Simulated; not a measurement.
# MoS₂: energy over the lattice constants a and c, part 2 of 4

How does the energy of MoS2 (P-3m1, No. 164; 6 atoms in the cell) change over two coordinates at once? A grid of runs gives the map.

DFT LDA+D3(BJ), scalar-relativistic, plane waves, PAW.

**3. The relaxation**

input.yaml reads:

```yaml
crystal:
  lattice:
    - [3.184541456, 0.0, 0.0]
    - [-1.592270728, 2.7578938003, 0.0]
    - [0.0, 0.0, 21.67053472]
  atoms:
    - { symbol: Mo, position: [0.66666667, 0.33333333, 0.14883977] }
    - { symbol: Mo, position: [0.33333333, 0.66666667, 0.85116023] }
    - { symbol: S, position: [0.33333333, 0.66666667, 0.22037461] }
    - { symbol: S, position: [0.66666667, 0.33333333, 0.922749] }
    - { symbol: S, position: [0.33333333, 0.66666667, 0.077251] }
    - { symbol: S, position: [0.66666667, 0.33333333, 0.77962539] }
basis:
  ecutwfc: 420
kpoints:
  mp_grid: { grid: [12, 12, 2] }
hamiltonian:
  xc: lda
  pseudopotentials: { kind: paw, paw: { folder: soft_1 } }
  dispersion: d3bj
scf:
  occupations: { method: gaussian, width: 0.02 }
output:
  forces: true
  stress: true
  eigenvalues: true
  write_density: true
  write_potential: true
  elf: true
  volumetric_format: npy
relax:
  adjacent_minimum: "off"
  f_tol: 0.005
  max_steps: 80
  cell: { stress_tol: 0.05 }
```

Command:

```bash
> dft run input.yaml --threads 4 --pin off --max-ram 8192MiB --backend cpu --events-out ev --progress --plain --runs-dir out
```

What it wrote:

```text
Warning: <dir> the record states the generating functional pbe (its physics header spells it `PBE`), which answers neither for hamiltonian.xc's functional nor for the lda family's — results may be inconsistent (PPs are generated against a specific XC)
Warning: <dir> the record states the generating functional pbe (its physics header spells it `PBE`), which answers neither for hamiltonian.xc's functional nor for the lda family's — results may be inconsistent (PPs are generated against a specific XC)
Warning: the engine holds no damping parameters fitted to this dispersion correction and functional, so the run takes those fitted to pbe (hamiltonian.dispersion, under Limitations)
Warning: RAYON_NUM_THREADS=4 ignored (pool sized by the plan → 4); use --threads N
Engine: dft, aarch64-unknown-linux-gnu
Pseudopotentials: kind: paw
Pseudopotential: Mo, paw, valence charge 14, recommended cutoff 420 eV (normal), <dir>
Pseudopotential: S, paw, valence charge 6, recommended cutoff 420 eV (normal), <dir>
Functional definition: SPW92
  exchange = slater_x
  correlation = pw_c
Crystal: 6 atoms, lattice volume = 190.324 Å³
Basis set: ecut = 420 eV, 3721 PW (Γ)
Bands: 32, of which v1, the nominal top of the filled ones, is band 26 counted from 1 (25 counted from 0)
Symmetry: 12 space group operations
Space group: P-3m1 (ITA 164), of the structure as read, at distance tolerance 5.8e-5 Å
k-points: 38 of 288
Non-local potential: Mo, projectors of the file, l = 0: 3, l = 1: 2, l = 2: 2, l = 3: 1
Non-local potential: S, projectors of the file, l = 0: 2, l = 1: 2, l = 2: 1
PAW form: soft (Blöchl's): semilocal exchange-correlation on the pseudo side does not see the compensation charge
PAW frozen core: Mo, regenerated for the run's functional, and the local potential with it (the file was generated under x = pbe(κ = 0.804, μ = 0.2195149727645171), c = pbe(β = 0.06672455060314922))
PAW frozen core: S, regenerated for the run's functional, and the local potential with it (the file was generated under x = pbe(κ = 0.804, μ = 0.2195149727645171), c = pbe(β = 0.06672455060314922))
PAW one-centre angular grid: Mo, 590 points (default); XC on 64 Gauss nodes
PAW one-centre angular grid: S, 110 points (default); XC on 64 Gauss nodes
Initial density: superposition of atomic densities (neutral atoms: chi_scale 0, normalization atom)
Initial wavefunctions: pseudopotential atomic-orbital guess
Functional: x = slater, c = lda
SCF iter   1: F=—  HF=-13174.788198 eV  |F-HF|=—  |Δ(HF+E_count)|=         —  Δρ=6.63e-2  dr2=1.27e1  ethr=3.10e-3  ⟨swp⟩=10.5  Hψ=7435  notcnv=0
preconditioner: auto → none  [insulator: Δε(μ)=1.339 eV  Ē_g=8.557 eV  σ=0.020 eV  W_gap=1.00  n_scr=14 (ndim 8)  ℏωp=16.1 eV  f_vac=0.404  D(μ)=0.00/eV (n_scr^D=0)  ε∞_Penn≈4.6]
SCF iter   2: F=—  HF=-13177.724663 eV  |F-HF|=—  |Δ(HF+E_count)|=    2.94e0  Δρ=9.52e-2  dr2=4.80e1  ethr=3.10e-3  ⟨swp⟩=4.4  Hψ=3610  notcnv=0  defer=68  recentre
preconditioner: auto → LDOS  [insulator: Δε(μ)=0.031 eV  Ē_g=7.049 eV  σ=0.020 eV  W_gap=0.60  n_scr=14 (ndim 8)  ℏωp=16.1 eV  f_vac=0.409  D(μ)=2.69/eV (n_scr^D=10)  ε∞_Penn≈6.2  β→1.0]
SCF iter   3: F=—  HF=-13172.399060 eV  |F-HF|=—  |Δ(HF+E_count)|=    5.33e0  Δρ=3.26e-2  dr2=3.18e0  ethr=3.10e-3  ⟨swp⟩=4.3  Hψ=3451  notcnv=0  defer=50
SCF iter   4: F=—  HF=-13172.107550 eV  |F-HF|=—  |Δ(HF+E_count)|=   2.92e-1  Δρ=1.29e-2  dr2=4.08e0  ethr=3.10e-3  ⟨swp⟩=3.8  Hψ=2617  notcnv=0  defer=70
SCF iter   5: F=—  HF=-13171.763521 eV  |F-HF|=—  |Δ(HF+E_count)|=   3.44e-1  Δρ=5.44e-3  dr2=1.84e-1  ethr=3.10e-3  ⟨swp⟩=3.6  Hψ=2517  notcnv=0  defer=61
SCF iter   6: F=—  HF=-13171.743783 eV  |F-HF|=—  |Δ(HF+E_count)|=   1.97e-2  Δρ=1.07e-3  dr2=6.47e-3  ethr=3.53e-4  ⟨swp⟩=2.5  Hψ=1770  notcnv=0  defer=60
SCF iter   7: F=—  HF=-13171.742968 eV  |F-HF|=—  |Δ(HF+E_count)|=   8.15e-4  Δρ=3.02e-4  dr2=1.86e-4  ethr=1.24e-5  ⟨swp⟩=2.8  Hψ=2222  notcnv=0  defer=62
SCF iter   8: F=—  HF=-13171.743042 eV  |F-HF|=—  |Δ(HF+E_count)|=   7.43e-5  Δρ=1.08e-4  dr2=2.25e-5  ethr=3.58e-7  ⟨swp⟩=2.4  Hψ=2207  notcnv=0  defer=62
SCF iter   9: F=—  HF=-13171.742942 eV  |F-HF|=—  |Δ(HF+E_count)|=   1.00e-4  Δρ=3.50e-5  dr2=2.28e-6  ethr=4.33e-8  ⟨swp⟩=2.6  Hψ=2453  notcnv=0  defer=62
SCF iter  10: F=—  HF=-13171.742943 eV  |F-HF|=—  |Δ(HF+E_count)|=   6.88e-7  Δρ=9.05e-6  dr2=1.34e-7  ethr=4.38e-9  ⟨swp⟩=2.8  Hψ=2330  notcnv=0  defer=62
SCF iter  11: F=-13171.742943 eV  HF=-13171.742943 eV  |F-HF|=9.77e-9  |Δ(HF+E_count)|=   4.48e-8  Δρ=1.91e-6  dr2=1.13e-8  ethr=1.92e-10  ⟨swp⟩=20.1  Hψ=11102  notcnv=0
SCF 1 converged in 11 iterations: F = -13171.742943 eV  dr2 = 1.13e-8
relax step   1: F+E_penalty+E_count = -13171.74294273 eV  Δ(F+E_penalty+E_count) = +0.000e0 eV  max|allowed force component| = 4.896e-1 eV/Å  Δτ_max = 0.0000 Å  P = -4.956 GPa  Ω = 190.324 Å³  (11 SCF iters, dr2 threshold 1.00e-7 eV, accepted)
[... from here on, the SCF cycles and remarks between the steps are left out ...]
relax step   2: F+E_penalty+E_count = -13171.97925223 eV  Δ(F+E_penalty+E_count) = -2.363e-1 eV  max|allowed force component| = 2.979e-1 eV/Å  Δτ_max = 0.1839 Å  P = +1.045 GPa  Ω = 168.340 Å³  energy of the carried Pulay correction = +2.994e-3 eV  (9 SCF iters, dr2 threshold 6.00e-7 eV, accepted)
relax step   3: F+E_penalty+E_count = -13172.08209023 eV  Δ(F+E_penalty+E_count) = -1.028e-1 eV  max|allowed force component| = 2.794e-1 eV/Å  Δτ_max = 0.1953 Å  P = +0.112 GPa  Ω = 170.158 Å³  energy of the carried Pulay correction = +2.732e-3 eV  (11 SCF iters, dr2 threshold 6.00e-7 eV, accepted)
relax step   4: F+E_penalty+E_count = -13172.08869633 eV  Δ(F+E_penalty+E_count) = -6.606e-3 eV  max|allowed force component| = 3.710e-1 eV/Å  Δτ_max = 0.0925 Å  P = +0.890 GPa  Ω = 173.009 Å³  energy of the carried Pulay correction = +2.328e-3 eV  (8 SCF iters, dr2 threshold 6.00e-7 eV, accepted)
relax step   5: F+E_penalty+E_count = -13172.09958881 eV  Δ(F+E_penalty+E_count) = -1.089e-2 eV  max|allowed force component| = 4.830e-2 eV/Å  Δτ_max = 0.0336 Å  P = -0.282 GPa  Ω = 172.411 Å³  energy of the carried Pulay correction = +2.412e-3 eV  (8 SCF iters, dr2 threshold 6.00e-7 eV, accepted)
relax step   6: F+E_penalty+E_count = -13172.10041215 eV  Δ(F+E_penalty+E_count) = -8.233e-4 eV  max|allowed force component| = 4.508e-3 eV/Å  Δτ_max = 0.0110 Å  P = +0.002 GPa  Ω = 171.293 Å³  energy of the carried Pulay correction = +2.570e-3 eV  (7 SCF iters, dr2 threshold 3.67e-7 eV, accepted)
relax step   7: F+E_penalty+E_count = -13172.10049961 eV  Δ(F+E_penalty+E_count) = -8.746e-5 eV  max|allowed force component| = 6.226e-3 eV/Å  Δτ_max = 0.0067 Å  P = +0.024 GPa  Ω = 170.976 Å³  energy of the carried Pulay correction = +2.615e-3 eV  (9 SCF iters, accepted)
relax step   8: F+E_penalty+E_count = -13172.10115549 eV  Δ(F+E_penalty+E_count) = -6.559e-4 eV  max|allowed force component| = 2.083e-2 eV/Å  Δτ_max = 0.0623 Å  P = +0.155 GPa  Ω = 168.344 Å³  energy of the carried Pulay correction = +2.993e-3 eV  (12 SCF iters, accepted)
relax step   9: F+E_penalty+E_count = -13172.10186936 eV  Δ(F+E_penalty+E_count) = -7.139e-4 eV  max|allowed force component| = 4.015e-2 eV/Å  Δτ_max = 0.0772 Å  P = +0.273 GPa  Ω = 165.366 Å³  energy of the carried Pulay correction = +3.427e-3 eV  (11 SCF iters, accepted)
relax step  10: F+E_penalty+E_count = -13172.10316818 eV  Δ(F+E_penalty+E_count) = -1.299e-3 eV  max|allowed force component| = 8.509e-2 eV/Å  Δτ_max = 0.1468 Å  P = +0.476 GPa  Ω = 160.130 Å³  energy of the carried Pulay correction = +4.208e-3 eV  (10 SCF iters, dr2 threshold 1.87e-7 eV, accepted)
relax step  11: F+E_penalty+E_count = -13172.10492332 eV  Δ(F+E_penalty+E_count) = -1.755e-3 eV  max|allowed force component| = 6.808e-2 eV/Å  Δτ_max = 0.0882 Å  P = +0.374 GPa  Ω = 157.563 Å³  energy of the carried Pulay correction = +4.600e-3 eV  (10 SCF iters, dr2 threshold 6.00e-7 eV, accepted)
relax step  12: F+E_penalty+E_count = -13172.10832217 eV  Δ(F+E_penalty+E_count) = -3.399e-3 eV  max|allowed force component| = 4.569e-2 eV/Å  Δτ_max = 0.1944 Å  P = +0.137 GPa  Ω = 152.041 Å³  energy of the carried Pulay correction = +5.462e-3 eV  (10 SCF iters, dr2 threshold 4.70e-7 eV, accepted)
relax step  13: F+E_penalty+E_count = -13172.11165334 eV  Δ(F+E_penalty+E_count) = -3.331e-3 eV  max|allowed force component| = 5.332e-2 eV/Å  Δτ_max = 0.1947 Å  P = +0.113 GPa  Ω = 146.824 Å³  energy of the carried Pulay correction = +6.303e-3 eV  (9 SCF iters, dr2 threshold 2.94e-7 eV, accepted)
relax step  14: F+E_penalty+E_count = -13172.11245948 eV  Δ(F+E_penalty+E_count) = -8.061e-4 eV  max|allowed force component| = 2.105e-1 eV/Å  Δτ_max = 0.1953 Å  P = +0.683 GPa  Ω = 140.648 Å³  energy of the carried Pulay correction = +7.333e-3 eV  (11 SCF iters, dr2 threshold 1.78e-7 eV, rejected (line search))
relax step  15: F+E_penalty+E_count = -13172.11305739 eV  Δ(F+E_penalty+E_count) = -1.404e-3 eV  max|allowed force component| = 1.015e-1 eV/Å  Δτ_max = 0.0931 Å  P = -0.517 GPa  Ω = 144.764 Å³  energy of the carried Pulay correction = +6.643e-3 eV  (13 SCF iters, accepted)
relax step  16: F+E_penalty+E_count = -13172.11631650 eV  Δ(F+E_penalty+E_count) = -3.259e-3 eV  max|allowed force component| = 6.455e-2 eV/Å  Δτ_max = 0.0960 Å  P = +0.082 GPa  Ω = 141.733 Å³  energy of the carried Pulay correction = +7.149e-3 eV  (10 SCF iters, dr2 threshold 6.00e-7 eV, accepted)
relax step  17: F+E_penalty+E_count = -13172.12006978 eV  Δ(F+E_penalty+E_count) = -3.753e-3 eV  max|allowed force component| = 6.624e-2 eV/Å  Δτ_max = 0.1457 Å  P = +0.285 GPa  Ω = 137.808 Å³  energy of the carried Pulay correction = +7.820e-3 eV  (10 SCF iters, dr2 threshold 2.60e-7 eV, accepted)
relax step  18: F+E_penalty+E_count = -13172.12616179 eV  Δ(F+E_penalty+E_count) = -6.092e-3 eV  max|allowed force component| = 8.340e-2 eV/Å  Δτ_max = 0.1902 Å  P = +0.243 GPa  Ω = 133.592 Å³  energy of the carried Pulay correction = +8.558e-3 eV  (10 SCF iters, dr2 threshold 6.00e-7 eV, accepted)
relax step  19: F+E_penalty+E_count = -13172.13284366 eV  Δ(F+E_penalty+E_count) = -6.682e-3 eV  max|allowed force component| = 1.739e-1 eV/Å  Δτ_max = 0.1983 Å  P = +0.626 GPa  Ω = 128.828 Å³  energy of the carried Pulay correction = +9.415e-3 eV  (10 SCF iters, dr2 threshold 6.00e-7 eV, accepted)
relax step  20: F+E_penalty+E_count = -13172.14392406 eV  Δ(F+E_penalty+E_count) = -1.108e-2 eV  max|allowed force component| = 5.684e-2 eV/Å  Δτ_max = 0.1918 Å  P = +0.237 GPa  Ω = 125.401 Å³  energy of the carried Pulay correction = +1.005e-2 eV  (10 SCF iters, dr2 threshold 6.00e-7 eV, accepted)
relax step  21: F+E_penalty+E_count = -13172.15608213 eV  Δ(F+E_penalty+E_count) = -1.216e-2 eV  max|allowed force component| = 2.063e-1 eV/Å  Δτ_max = 0.1951 Å  P = +0.554 GPa  Ω = 120.932 Å³  energy of the carried Pulay correction = +1.089e-2 eV  (10 SCF iters, dr2 threshold 3.60e-7 eV, accepted)
relax step  22: F+E_penalty+E_count = -13172.17610902 eV  Δ(F+E_penalty+E_count) = -2.003e-2 eV  max|allowed force component| = 1.098e-1 eV/Å  Δτ_max = 0.1977 Å  P = +0.065 GPa  Ω = 117.816 Å³  energy of the carried Pulay correction = +1.150e-2 eV  (10 SCF iters, dr2 threshold 6.00e-7 eV, accepted)
relax step  23: F+E_penalty+E_count = -13172.20009208 eV  Δ(F+E_penalty+E_count) = -2.398e-2 eV  max|allowed force component| = 1.442e-1 eV/Å  Δτ_max = 0.1986 Å  P = +0.496 GPa  Ω = 113.924 Å³  energy of the carried Pulay correction = +1.227e-2 eV  (8 SCF iters, dr2 threshold 6.00e-7 eV, accepted)
relax step  24: F+E_penalty+E_count = -13172.23357516 eV  Δ(F+E_penalty+E_count) = -3.348e-2 eV  max|allowed force component| = 1.481e-1 eV/Å  Δτ_max = 0.1968 Å  P = -0.334 GPa  Ω = 111.115 Å³  energy of the carried Pulay correction = +1.284e-2 eV  (8 SCF iters, dr2 threshold 6.00e-7 eV, accepted)
relax step  25: F+E_penalty+E_count = -13172.26638694 eV  Δ(F+E_penalty+E_count) = -3.281e-2 eV  max|allowed force component| = 5.202e-1 eV/Å  Δτ_max = 0.1952 Å  P = +1.485 GPa  Ω = 106.815 Å³  energy of the carried Pulay correction = +1.373e-2 eV  (8 SCF iters, dr2 threshold 6.00e-7 eV, accepted)
relax step  26: F+E_penalty+E_count = -13172.31127166 eV  Δ(F+E_penalty+E_count) = -4.488e-2 eV  max|allowed force component| = 6.595e-1 eV/Å  Δτ_max = 0.1953 Å  P = -2.377 GPa  Ω = 105.539 Å³  energy of the carried Pulay correction = +1.400e-2 eV  (8 SCF iters, dr2 threshold 6.00e-7 eV, accepted)
relax step  27: F+E_penalty+E_count = -13172.40391607 eV  Δ(F+E_penalty+E_count) = -9.264e-2 eV  max|allowed force component| = 4.229e-1 eV/Å  Δτ_max = 0.1953 Å  P = +0.503 GPa  Ω = 101.170 Å³  energy of the carried Pulay correction = +1.494e-2 eV  (7 SCF iters, dr2 threshold 6.00e-7 eV, accepted)
relax step  28: F+E_penalty+E_count = -13172.48963018 eV  Δ(F+E_penalty+E_count) = -8.571e-2 eV  max|allowed force component| = 3.868e-1 eV/Å  Δτ_max = 0.2000 Å  P = +0.385 GPa  Ω = 98.884 Å³  energy of the carried Pulay correction = +1.544e-2 eV  (7 SCF iters, dr2 threshold 6.00e-7 eV, accepted)
relax step  29: F+E_penalty+E_count = -13172.56376187 eV  Δ(F+E_penalty+E_count) = -7.413e-2 eV  max|allowed force component| = 3.688e-1 eV/Å  Δτ_max = 0.1949 Å  P = +0.970 GPa  Ω = 96.101 Å³  energy of the carried Pulay correction = +1.606e-2 eV  (6 SCF iters, dr2 threshold 6.00e-7 eV, accepted)
relax step  30: F+E_penalty+E_count = -13172.61768806 eV  Δ(F+E_penalty+E_count) = -5.393e-2 eV  max|allowed force component| = 1.090e-1 eV/Å  Δτ_max = 0.1922 Å  P = +0.252 GPa  Ω = 94.585 Å³  energy of the carried Pulay correction = +1.640e-2 eV  (6 SCF iters, dr2 threshold 6.00e-7 eV, accepted)
relax step  31: F+E_penalty+E_count = -13172.62741090 eV  Δ(F+E_penalty+E_count) = -9.723e-3 eV  max|allowed force component| = 1.457e-2 eV/Å  Δτ_max = 0.0713 Å  P = +0.029 GPa  Ω = 94.640 Å³  energy of the carried Pulay correction = +1.639e-2 eV  (6 SCF iters, dr2 threshold 6.00e-7 eV, accepted)
relax step  32: F+E_penalty+E_count = -13172.62771854 eV  Δ(F+E_penalty+E_count) = -3.076e-4 eV  max|allowed force component| = 2.062e-3 eV/Å  Δτ_max = 0.0140 Å  P = -0.001 GPa  Ω = 94.674 Å³  energy of the carried Pulay correction = +1.638e-2 eV  (6 SCF iters, dr2 threshold 1.33e-8 eV, accepted)
relax step  33: F+E_penalty+E_count = -13172.62251592 eV  Δ(F+E_penalty+E_count) = +5.203e-3 eV  max|allowed force component| = 2.331e-3 eV/Å  Δτ_max = 0.0000 Å  P = -0.018 GPa  Ω = 94.674 Å³  stress off target by 3.12e-2 GPa  SCF on the basis re-selected at this cell (its energy is not comparable with the rows above)  (6 SCF iters)
basis re-selected at this cell: Δ(F+E_penalty+E_count) = +5.203e-3 eV, ΔP = -0.016 GPa vs the last step (what re-selecting the basis moved, of the pressure what is left beyond the Pulay correction that the steps carried, after the strain that the cell walked since its last selection, with what the two solves' SCF thresholds leave and, on support functions, any second-order correction that the steps lacked; it is no measure of the basis error at this ecutwfc). The dense FFT grid was sized anew with the basis: this SCF ran on 24×24×80 points, the steps before it on 24×24×150, so part of this shift can come from that change (see relax.cell in the input reference). This SCF's stress stands 3.12e-2 GPa from its target on what of the cell is left free (relax.cell.stress_tol is 5.00e-2 GPa) and its largest allowed force component is 2.33e-3 eV/Å (relax.f_tol is 5.00e-3 eV/Å): within both
SCF converged after 6 iterations
Free energy (F): -13172.622516 eV
Harris-Foulkes:  -13172.622516 eV  (|F-HF|=3.64e-12)
Internal energy: -13172.622516 eV  (E = F + TS)
E sigma→0 (E₀):  -13172.622516 eV
Fermi energy:    13.259583 eV
--- Per-component energies (eV) ---
  E_band       = -218.984888
  E_kinetic    = 1281.848798
  E_local      = -3376.289835  (includes V_loc(G=0)·N_el)
  E_nonlocal   = 449.270347
  E_hartree    = 1285.821811
  E_xc         = -708.911477
  E_vxc        = -777.896248  (∫ρ·V_xc dr)
  E_paw        = -8507.612091  (= ΣΔE_a)
  E_vpaw       = -367.561679  (= ΣTr[D̂ρ^β])
  E_aug_tail   = 0.000081  (compensation charges beyond the density's cutoff)
  E_ewald      = -3595.416567
  E_disp       = -2.892004  (pairwise vdW)
  E_core_change = 1.558422  (= ΣΔE_core)
  E_smearing   = -0.000000  (= −TS)
  E_closure    = 0.000000  (closes the sum)
  Σ components = -13172.622516   (vs F -13172.622516, Δ=0.00e0)
--- Forces (eV/Å), atoms counted from 1 ---
  atom   1  Mo     0.00000000    -0.00000000     0.00079085
  atom   2  Mo    -0.00000000     0.00000000    -0.00079085
  atom   3  S      0.00000000    -0.00000000     0.00233100
  atom   4  S      0.00000000     0.00000000    -0.00142517
  atom   5  S     -0.00000000    -0.00000000     0.00142517
  atom   6  S      0.00000000     0.00000000    -0.00233100
  max |Σ_I F_I| component: 1.85e-17 eV/Å
--- Stress (GPa, compression-positive) ---
       -0.011086       0.000000      -0.000000
        0.000000      -0.011086       0.000000
       -0.000000       0.000000      -0.031181
  P = ⅓ Tr σ = -0.0178 GPa (-0.178 kbar)
--- Band table (eV; the first three rows and the last of 38) ---
  k-point 0: bands = ["-48.5093", "-48.5093", "-22.7913", "-22.7909", "-22.4538", "-22.4538", "-22.4538", "-22.4538", "-2.7312", "-2.1050", "-1.5391", "-0.5343", "5.1654", "6.9238", "8.6205", "9.4285", "9.4285", "9.4578", "9.4578", "10.5925", "10.5925", "10.7071", "10.7071", "11.2809", "12.1928", "13.0652", "15.0350", "15.0350", "15.0924", "15.0924", "15.1113", "15.1113"]
[... 3 lines left out ...]
--- Relaxed structure (32 steps of the walk, 31 accepted, 1 SCFs on fresh bases) ---
  F+E_penalty+E_count = -13172.62251592 eV   max|allowed force component| = 2.331e-3 eV/Å   (the final SCF, on the basis selected at the relaxed cell)
  cell:  # Å, volume = 94.6742 Å³
    - [3.0848886377200193, 0.0, -1.5638224970349343e-33]
    - [-1.5424443188600097, 2.6715919281115066, -1.694723796599426e-32]
    - [-1.0641679559255465e-32, -1.3930925968479883e-31, 11.487412469107582]
  atoms:
    - { symbol: Mo, position: [0.6666666666666666, 0.3333333333333333, 0.24992004072583485] }
    - { symbol: Mo, position: [0.3333333333333333, 0.6666666666666666, 0.7500799592741649] }
    - { symbol: S, position: [0.3333333333333333, 0.6666666666666666, 0.38560508289038187] }
    - { symbol: S, position: [0.6666666666666666, 0.3333333333333333, 0.8857676408182552] }
    - { symbol: S, position: [0.3333333333333333, 0.6666666666666666, 0.11423235918174512] }
    - { symbol: S, position: [0.6666666666666666, 0.3333333333333333, 0.6143949171096181] }
```

Wall time 5.3 min (4 threads of Arm Neoverse N1, shared host); peak memory 0.59 GiB.

Step by step:

| step | energy from step 1 (eV/cell) | largest force component (eV/Å) | pressure (GPa) | volume (Å³) |
| --- | --- | --- | --- | --- |
| 1 | 0.0000 | 0.4896 | -4.96 | 190.32 |
| 2 | -0.2363 | 0.2979 | 1.04 | 168.34 |
| 3 | -0.3391 | 0.2794 | 0.11 | 170.16 |
| 4 | -0.3458 | 0.3710 | 0.89 | 173.01 |
| 5 | -0.3566 | 0.0483 | -0.28 | 172.41 |
| 6 | -0.3575 | 0.0045 | 0.00 | 171.29 |
| 7 | -0.3576 | 0.0062 | 0.02 | 170.98 |
| 8 | -0.3582 | 0.0208 | 0.16 | 168.34 |
| 9 | -0.3589 | 0.0402 | 0.27 | 165.37 |
| 10 | -0.3602 | 0.0851 | 0.48 | 160.13 |
| 11 | -0.3620 | 0.0681 | 0.37 | 157.56 |
| 12 | -0.3654 | 0.0457 | 0.14 | 152.04 |
| 13 | -0.3687 | 0.0533 | 0.11 | 146.82 |
| 14 | -0.3695 | 0.2105 | 0.68 | 140.65 |
| 15 | -0.3701 | 0.1015 | -0.52 | 144.76 |
| 16 | -0.3734 | 0.0645 | 0.08 | 141.73 |
| 17 | -0.3771 | 0.0662 | 0.29 | 137.81 |
| 18 | -0.3832 | 0.0834 | 0.24 | 133.59 |
| 19 | -0.3899 | 0.1739 | 0.63 | 128.83 |
| 20 | -0.4010 | 0.0568 | 0.24 | 125.40 |
| 21 | -0.4131 | 0.2063 | 0.55 | 120.93 |
| 22 | -0.4332 | 0.1098 | 0.07 | 117.82 |
| 23 | -0.4571 | 0.1442 | 0.50 | 113.92 |
| 24 | -0.4906 | 0.1481 | -0.33 | 111.11 |
| 25 | -0.5234 | 0.5202 | 1.48 | 106.82 |
| 26 | -0.5683 | 0.6595 | -2.38 | 105.54 |
| 27 | -0.6610 | 0.4229 | 0.50 | 101.17 |
| 28 | -0.7467 | 0.3868 | 0.38 | 98.88 |
| 29 | -0.8208 | 0.3688 | 0.97 | 96.10 |
| 30 | -0.8747 | 0.1090 | 0.25 | 94.59 |
| 31 | -0.8845 | 0.0146 | 0.03 | 94.64 |
| 32 | -0.8848 | 0.0021 | 0.00 | 94.67 |
| 33 | -0.8796 | 0.0023 | -0.02 | 94.67 |

Step 1 is the start. Step 33 repeats the geometry before it on a plane-wave basis chosen anew for that cell, so its energy need not be comparable with the rows above. Step 14 was tried and not accepted.

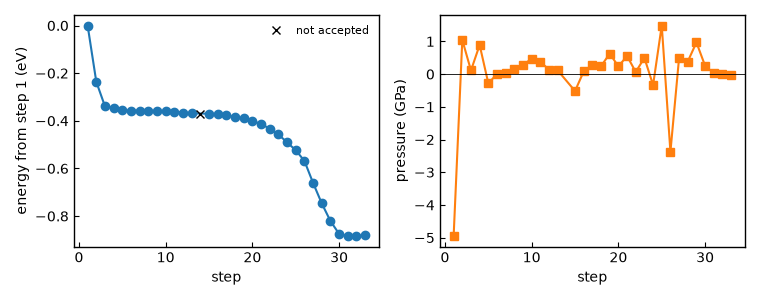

Energy and pressure along the relaxation.

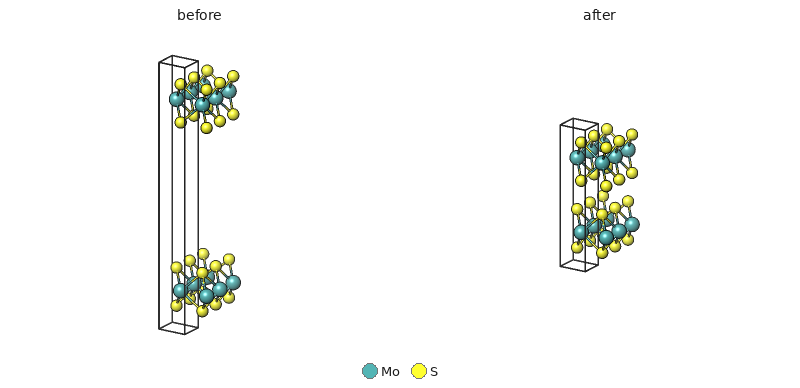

Before and after, at one scale.

|  | before | after | change |
| --- | --- | --- | --- |
| a (Å) | 3.185 | 3.085 | -3.1 % |
| b (Å) | 3.185 | 3.085 | -3.1 % |
| c (Å) | 21.671 | 11.487 | -47.0 % |
| volume (Å³/atom) | 31.72 | 15.78 | -50.3 % |
| shortest distance (Å) | 2.405 | 2.367 | -1.6 % |
| space group (0.01 Å) | P-3m1 | P6_3/mmc | changed |

The run keeps the 12 symmetry operations of the start, so it could not have lowered the symmetry.

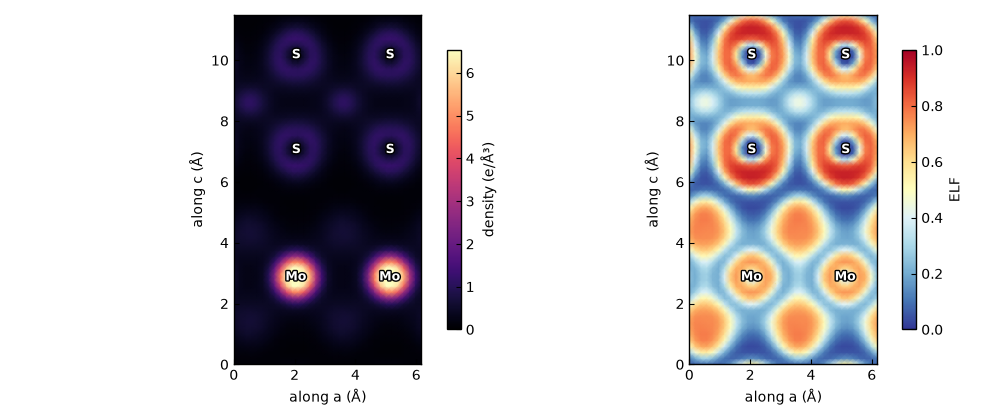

Density (left) and ELF (right) in a lattice plane of the grid's cell (edges 3.08 and 11.49 Å, at 0.333 of the third edge), which holds Mo and S. Only atoms in the plane are labelled. Both are smooth fields of the valence electrons: close to the nuclei they are not physical.

The highest ELF values outside the cores: 0.93 in the shell around S, 0.9 Å from S; 0.86 on the S–Mo line, 0.8 Å from S.

(Continued in part 3 of 4.)
